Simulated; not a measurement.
# Relaxation around La on the Ca site in CaO

La on the Ca site in CaO, a crystal with space group Fm3̄m: charge state −1, in a supercell of 54 atoms. The atoms were relaxed with r²SCAN.

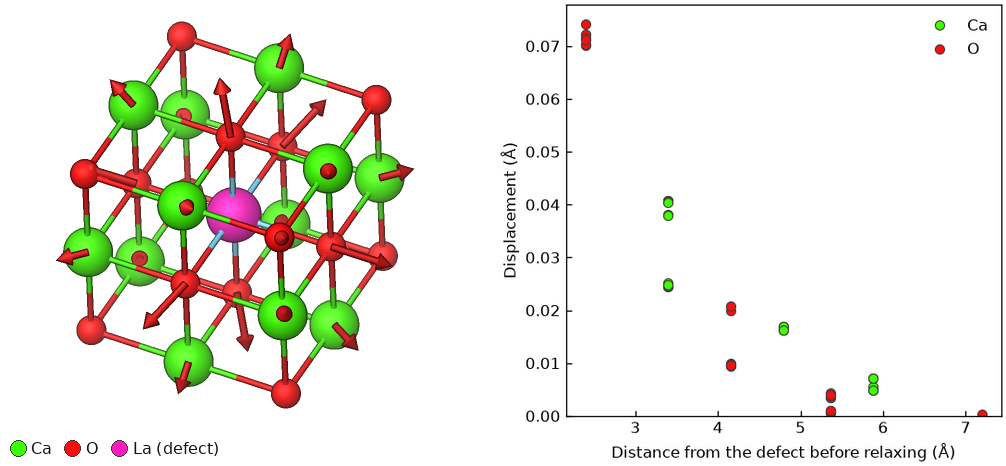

Left: the surroundings of the defect before relaxing, with arrows 20 times as long as the displacements. Right: how far each other atom moves.

The nearest neighbours of the La atom are six O. Their distance from it grows from 2.40 to 2.46 Å on average. The largest displacement of another atom is 0.07 Å; beyond 5.1 Å, half the shortest distance between a defect and its periodic image, no atom moves by more than 0.01 Å.

The run (relaxation of atoms, r2SCAN, Ca26LaO27, 54 atoms, charge -1, k-mesh 1×1×1, cutoff 500 eV) took 1.8 min on 4 threads of Arm Neoverse V2, shared host.
